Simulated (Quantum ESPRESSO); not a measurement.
**BaF2 (Frankdicksonite): third-order response**

Which lines does BaF2 (Frankdicksonite) show in Raman and infrared spectra?

Method: DFT LDA, scalar-relativistic, plane waves, PseudoDojo norm-conserving pseudopotentials, in Quantum ESPRESSO 8.0 development, patched.

## 1. Starting point

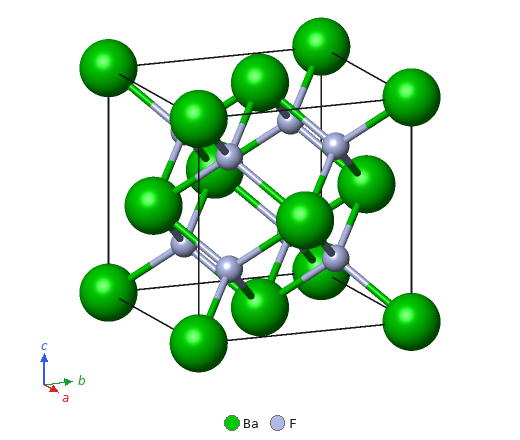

The cell as given, slightly off an axis (barium green, fluorine light blue). This picture shows the conventional cell, with its axes. Some periodic images of atoms are drawn too.

## 2. A first look

Before anything dear is run, a loose run with smearing shows whether this is a metal and how far the cell is from rest.

probe.in

```
 &control
    calculation='scf',
    prefix='x',
    outdir='./tmp',
    pseudo_dir='./pseudo',
    tprnfor=.true.,
    tstress=.true.,
    verbosity='high',
 /
 &system
    ibrav=0,
    nat=3,
    ntyp=2,
    ecutwfc=84.0,
    occupations='smearing',
    smearing='gaussian',
    degauss=0.01,
 /
 &electrons
    conv_thr=1.0d-07,
    mixing_beta=0.7,
    electron_maxstep=100,
 /
ATOMIC_SPECIES
 Ba    137.3270  Ba.upf
 F      18.9984  F.upf
CELL_PARAMETERS angstrom
    -3.100050000    0.000000000    3.100050000
     0.000000000    3.100050000    3.100050000
    -3.100050000    3.100050000    0.000000000
ATOMIC_POSITIONS crystal
 Ba     0.000000000   0.000000000   0.000000000
 F      0.750000000   0.750000000   0.750000000
 F      0.250000000   0.250000000   0.250000000
K_POINTS automatic
 6 6 6 0 0 0
```

On the command line:

```
OMP_NUM_THREADS=1 mpirun -n 4 pw.x -nk 4 -in probe.in > probe.out
```

The program printed:

```text
[banners, grids, parts of the stress and lines that vanish by symmetry left out]
Program PWSCF v.8.0dev
     Message from routine setup:
     using ibrav=0 with symmetry is DISCOURAGED, use correct ibrav instead
[...]
kinetic-energy cutoff     =      84.0000  Ry
     charge density cutoff     =     336.0000  Ry
     scf convergence threshold =      1.0E-07
[...]
Exchange-correlation= SLA-PW-NOGX-NOGC
                           (   1   4   0   0   0   0   0)
[...]
48 Sym. Ops., with inversion, found
[...]
(     0          1          0      )
                  (     0          0          1      )
[...]
(  0.0000000  1.0000000  0.0000000 )
                  (  0.0000000  0.0000000  1.0000000 )
[...]
(     1          0         -1      )
                  (     0          0         -1      )
[...]
(     0          1         -1      )
                  (     0          1          0      )
[...]
( -1.0000000  0.0000000  0.0000000 )
                  (  0.0000000  1.0000000  0.0000000 )
[...]
number of k points=    16  Gaussian smearing, width (Ry)=  0.0100
[...]
End of self-consistent calculation
[...]
the Fermi energy is     6.7381 ev
!    total energy              =    -155.16443635 Ry
[...]
convergence has been achieved in   8 iterations
[...]
atom    1 type  1   force =     0.00000000    0.00000000    0.00000000
     atom    2 type  2   force =     0.00000000    0.00000000    0.00000000
     atom    3 type  2   force =     0.00000000    0.00000000    0.00000000
[...]
Total force =     0.000000     Total SCF correction =     0.000000
[...]
total   stress  (Ry/bohr**3)                   (kbar)     P=      -41.50
[...]
XML data file, charge density, pseudopotentials, collected wavefunctions

   JOB DONE.
```

The job ended after 11 s (4 MPI ranks of AMD EPYC (Zen 3), shared host; 43 s of CPU time).

This step gave:

```yaml
volume_per_atom: 19.86 Å³
pressure: -4.15 GPa
gap_on_the_k_mesh: 6.451 eV
```

A gap of 6.5 eV opens on this mesh, so the crystal is taken as an insulator; the start stands at -4.2 GPa.

## 3. Relaxation

The relaxation runs at a cutoff a fifth above that of the response, since stress converges more slowly with the basis than frequencies do. Forces and stress are brought to rest with tight thresholds.

relax.in

```
 &control
    calculation='vc-relax',
    prefix='x',
    outdir='./tmp',
    pseudo_dir='./pseudo',
    tprnfor=.true.,
    tstress=.true.,
    forc_conv_thr=2.0d-05,
    etot_conv_thr=1.0d-07,
    nstep=40,
 /
 &system
    ibrav=0,
    nat=3,
    ntyp=2,
    ecutwfc=101,
    occupations='fixed',
    nbnd=14,
 /
 &electrons
    conv_thr=1.0d-11,
    mixing_beta=0.7,
    electron_maxstep=100,
 /
 &ions
 /
 &cell
    press_conv_thr=0.2,
 /
ATOMIC_SPECIES
 Ba    137.3270  Ba.upf
 F      18.9984  F.upf
CELL_PARAMETERS angstrom
    -3.100050000    0.000000000    3.100050000
     0.000000000    3.100050000    3.100050000
    -3.100050000    3.100050000    0.000000000
ATOMIC_POSITIONS crystal
 Ba     0.000000000   0.000000000   0.000000000
 F      0.750000000   0.750000000   0.750000000
 F      0.250000000   0.250000000   0.250000000
K_POINTS automatic
 6 6 6 0 0 0
```

On the command line:

```
OMP_NUM_THREADS=1 mpirun -n 4 pw.x -nk 4 -in relax.in > relax.out
```

The program printed:

```text
[banners, grids, parts of the stress and lines that vanish by symmetry left out]
[banner, memory and clock lines left out]
Program PWSCF v.8.0dev

[...]
kinetic-energy cutoff     =     101.0000  Ry
     charge density cutoff     =     404.0000  Ry
     scf convergence threshold =      1.0E-11
[...]
energy convergence thresh.=      1.0E-07
     force convergence thresh. =      2.0E-05
     press convergence thresh. =      2.0E-01
     Exchange-correlation= SLA-PW-NOGX-NOGC
                           (   1   4   0   0   0   0   0)
[...]
48 Sym. Ops., with inversion, found
[...]
number of k points=    16
[...]
End of self-consistent calculation
[...]
highest occupied, lowest unoccupied level (ev):     2.7696    9.2207
!    total energy              =    -155.16447960 Ry
[...]
convergence has been achieved in  12 iterations
[...]
atom    1 type  1   force =     0.00000000    0.00000000   -0.00000000
     atom    2 type  2   force =    -0.00000000    0.00000000   -0.00000000
     atom    3 type  2   force =     0.00000000   -0.00000000    0.00000000
     Total force =     0.000000     Total SCF correction =     0.000000
[...]
total   stress  (Ry/bohr**3)                   (kbar)     P=      -41.53
[...]
number of bfgs steps    =   0
[...]
CELL_PARAMETERS (angstrom)
[...]
ATOMIC_POSITIONS (crystal)
Ba              -0.0000000000       -0.0000000000        0.0000000000
F                0.7500000000        0.7500000000        0.7500000000
F                0.2500000000        0.2500000000        0.2500000000
[...]
New effective cutoffs (rho, wfc):  409.24  102.44
[...]
End of self-consistent calculation
[...]
highest occupied, lowest unoccupied level (ev):     2.9678    9.5112
!    total energy              =    -155.16654687 Ry
[...]
convergence has been achieved in   8 iterations
[...]
atom    1 type  1   force =     0.00000000    0.00000000    0.00000000
     atom    2 type  2   force =     0.00000000    0.00000000    0.00000000
     atom    3 type  2   force =     0.00000000   -0.00000000   -0.00000000
     Total force =     0.000000     Total SCF correction =     0.000000
[...]
total   stress  (Ry/bohr**3)                   (kbar)     P=      -30.17
[...]
number of bfgs steps    =   1
[...]
CELL_PARAMETERS (angstrom)
[...]
ATOMIC_POSITIONS (crystal)
Ba              -0.0000000000       -0.0000000000        0.0000000000
[...]
New effective cutoffs (rho, wfc):  418.10  104.66
[...]
End of self-consistent calculation
[...]
highest occupied, lowest unoccupied level (ev):     3.2796    9.9631
!    total energy              =    -155.16829443 Ry
[...]
convergence has been achieved in   9 iterations
[...]
atom    1 type  1   force =     0.00000000    0.00000000    0.00000000
     atom    2 type  2   force =    -0.00000000   -0.00000000    0.00000000
     atom    3 type  2   force =     0.00000000    0.00000000    0.00000000
     Total force =     0.000000     Total SCF correction =     0.000000
[...]
total   stress  (Ry/bohr**3)                   (kbar)     P=      -10.47
[...]
number of bfgs steps    =   2
[...]
CELL_PARAMETERS (angstrom)
[...]
ATOMIC_POSITIONS (crystal)
[...]
New effective cutoffs (rho, wfc):  422.78  105.83
[...]
End of self-consistent calculation
[...]
highest occupied, lowest unoccupied level (ev):     3.4471   10.2033
!    total energy              =    -155.16850048 Ry
[...]
convergence has been achieved in   9 iterations
[...]
atom    1 type  1   force =     0.00000000    0.00000000    0.00000000
     atom    2 type  2   force =     0.00000000   -0.00000000    0.00000000
     atom    3 type  2   force =    -0.00000000    0.00000000   -0.00000000
     Total force =     0.000000     Total SCF correction =     0.000000
[...]
total   stress  (Ry/bohr**3)                   (kbar)     P=        1.04
[...]
number of bfgs steps    =   3
[...]
CELL_PARAMETERS (angstrom)
[...]
ATOMIC_POSITIONS (crystal)
[...]
New effective cutoffs (rho, wfc):  422.36  105.72
[...]
End of self-consistent calculation
[...]
highest occupied, lowest unoccupied level (ev):     3.4319   10.1816
!    total energy              =    -155.16850241 Ry
[...]
convergence has been achieved in   6 iterations
[...]
atom    1 type  1   force =     0.00000000    0.00000000    0.00000000
     atom    2 type  2   force =     0.00000000    0.00000000    0.00000000
     atom    3 type  2   force =     0.00000000    0.00000000    0.00000000
     Total force =     0.000000     Total SCF correction =     0.000000
[...]
total   stress  (Ry/bohr**3)                   (kbar)     P=       -0.03
[...]
number of bfgs steps    =   4
[...]
small trust_radius: resetting bfgs history
[...]
CELL_PARAMETERS (angstrom)
[...]
ATOMIC_POSITIONS (crystal)
[...]
New effective cutoffs (rho, wfc):  422.36  105.72
[...]
End of self-consistent calculation
[...]
highest occupied, lowest unoccupied level (ev):     3.4321   10.1818
!    total energy              =    -155.16850241 Ry
[...]
convergence has been achieved in   3 iterations
[...]
atom    1 type  1   force =     0.00000000    0.00000000   -0.00000000
     atom    2 type  2   force =     0.00000000    0.00000000    0.00000000
     atom    3 type  2   force =     0.00000000    0.00000000    0.00000000
     Total force =     0.000000     Total SCF correction =     0.000000
[...]
total   stress  (Ry/bohr**3)                   (kbar)     P=       -0.02
[...]
bfgs converged in   6 scf cycles and   5 bfgs steps
[...]
End of BFGS Geometry Optimization
     Final enthalpy           =    -155.1685024130 Ry
     File ./tmp/x.bfgs deleted, as requested
[...]
CELL_PARAMETERS (angstrom)
[...]
ATOMIC_POSITIONS (crystal)
[...]
F                0.7500000000        0.7500000000        0.7500000000
F                0.2500000000        0.2500000000        0.2500000000
[...]
Final scf calculation at the relaxed structure.
[...]
kinetic-energy cutoff     =     101.0000  Ry
     charge density cutoff     =     404.0000  Ry
     scf convergence threshold =      1.0E-13
[...]
press convergence thresh. =      2.0E-01
     Exchange-correlation= SLA-PW-NOGX-NOGC
                           (   1   4   0   0   0   0   0)
[...]
48 Sym. Ops., with inversion, found
[...]
number of k points=    16
[...]
End of self-consistent calculation
[...]
highest occupied, lowest unoccupied level (ev):     3.4321   10.1818
!    total energy              =    -155.16849341 Ry
[...]
convergence has been achieved in  15 iterations
[...]
atom    1 type  1   force =     0.00000000    0.00000000    0.00000000
     atom    2 type  2   force =     0.00000000    0.00000000    0.00000000
     atom    3 type  2   force =    -0.00000000   -0.00000000   -0.00000000
     Total force =     0.000000     Total SCF correction =     0.000000
[...]
total   stress  (Ry/bohr**3)                   (kbar)     P=       -0.06
[...]
XML data file, charge density, pseudopotentials, collected wavefunctions
```

Run time: 1.7 min. Hardware: 4 MPI ranks.

Relaxation path:

```tsv
step	energy less that of the first step (eV)	largest force (eV/Å)	pressure (GPa)	volume (Å³)
1	0.0000	0.0000	-4.15	59.58
2	-0.0281	0.0000	-3.02	58.33
3	-0.0519	0.0000	-1.05	56.49
4	-0.0547	0.0000	0.10	55.55
5	-0.0547	0.0000	0.00	55.64
6	-0.0547	0.0000	0.00	55.63
7	-0.0546	0.0000	-0.01	55.63
```

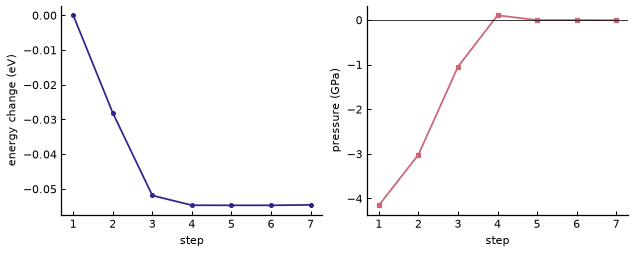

Energy and pressure along the relaxation.

```tsv
conventional cell, symmetrised	before	after	change
a (Å)	6.200	6.060	-2.3 %
b (Å)	6.200	6.060	-2.3 %
c (Å)	6.200	6.060	-2.3 %
volume (Å³/atom)	19.86	18.54	-6.6 %
```

Final coordinates:

```cif
data_structure
_symmetry_space_group_name_H-M 'P 1'
_symmetry_Int_Tables_number 1
_cell_length_a 4.2850
_cell_length_b 4.2850
_cell_length_c 4.2850
_cell_angle_alpha 60.000
_cell_angle_beta 60.000
_cell_angle_gamma 60.000
_cell_volume 55.63
loop_
_atom_site_label
_atom_site_type_symbol
_atom_site_fract_x
_atom_site_fract_y
_atom_site_fract_z
_atom_site_occupancy
Ba1 Ba 0.00000 0.00000 0.00000 1
F2 F 0.75000 0.75000 0.75000 1
F3 F 0.25000 0.25000 0.25000 1
```

The last row of the table of steps is pw.x's closing run on a basis chosen anew for the final cell, so its energy can jump.

Read from the output:

- volume per atom: 18.54 Å³
- pressure: -0.006000 GPa
- gap on the k-mesh: 6.750 eV

The volume changes by -6.6 % from the cell with which this run began.

## 4. Self-consistent run for the response

Perturbation theory inherits every error of the wavefunctions, so the threshold is set near the limit of the arithmetic. With a gap, occupations are fixed, which also allows the response to an electric field.

scf.in

```
 &control
    calculation='scf',
    prefix='x',
    outdir='./tmp',
    pseudo_dir='./pseudo',
    tprnfor=.true.,
    tstress=.true.,
 /
 &system
    ibrav=0,
    nat=3,
    ntyp=2,
    ecutwfc=84.0,
    occupations='fixed',
    nbnd=14,
 /
 &electrons
    conv_thr=1.0d-12,
    mixing_beta=0.7,
    electron_maxstep=100,
 /
ATOMIC_SPECIES
 Ba    137.3270  Ba.upf
 F      18.9984  F.upf
CELL_PARAMETERS angstrom
    -3.029968066    0.000000000    3.029968066
     0.000000000    3.029968066    3.029968066
    -3.029968066    3.029968066    0.000000000
ATOMIC_POSITIONS crystal
 Ba     0.000000000   0.000000000   0.000000000
 F      0.750000000   0.750000000   0.750000000
 F      0.250000000   0.250000000   0.250000000
K_POINTS automatic
 8 8 8 0 0 0
```

On the command line:

```
OMP_NUM_THREADS=1 mpirun -n 4 pw.x -nk 4 -in scf.in > scf.out
```

The program printed:

```text
[banners, grids, parts of the stress and lines that vanish by symmetry left out]
[banner, memory and clock lines left out]
Program PWSCF v.8.0dev

[...]
kinetic-energy cutoff     =      84.0000  Ry
     charge density cutoff     =     336.0000  Ry
     scf convergence threshold =      1.0E-12
[...]
Exchange-correlation= SLA-PW-NOGX-NOGC
                           (   1   4   0   0   0   0   0)
[...]
48 Sym. Ops., with inversion, found
[...]
number of k points=    29
[...]
End of self-consistent calculation
[...]
highest occupied, lowest unoccupied level (ev):     3.4697   10.1818
!    total energy              =    -155.16845011 Ry
[...]
convergence has been achieved in  13 iterations
[...]
atom    1 type  1   force =    -0.00000000   -0.00000000    0.00000000
     atom    2 type  2   force =    -0.00000000    0.00000000   -0.00000000
     atom    3 type  2   force =     0.00000000   -0.00000000    0.00000000
     Total force =     0.000000     Total SCF correction =     0.000000
[...]
total   stress  (Ry/bohr**3)                   (kbar)     P=       -0.08
[...]
XML data file, charge density, pseudopotentials, collected wavefunctions
```

The job ended after 28 s (4 MPI ranks; 1.8 min of CPU time).

This step gave:

```yaml
pressure: -0.008 GPa
gap_on_the_k_mesh: 6.712 eV
```

The cell stands at -0.008 GPa, close enough for phonons.

(Continued in part 2 of 2.)

[Host names and launcher messages were left out of these logs when they were recorded.]

[Logs are printed without paths, hosts, clocks, repeated set-up lines and the standing remarks that a program may print on its own settings, such as how far it seeks lower states.]

[Hosts, paths, dates, database ids (printed as entryN), source tags and the programs' standing remarks are cut or masked in the printed files.]
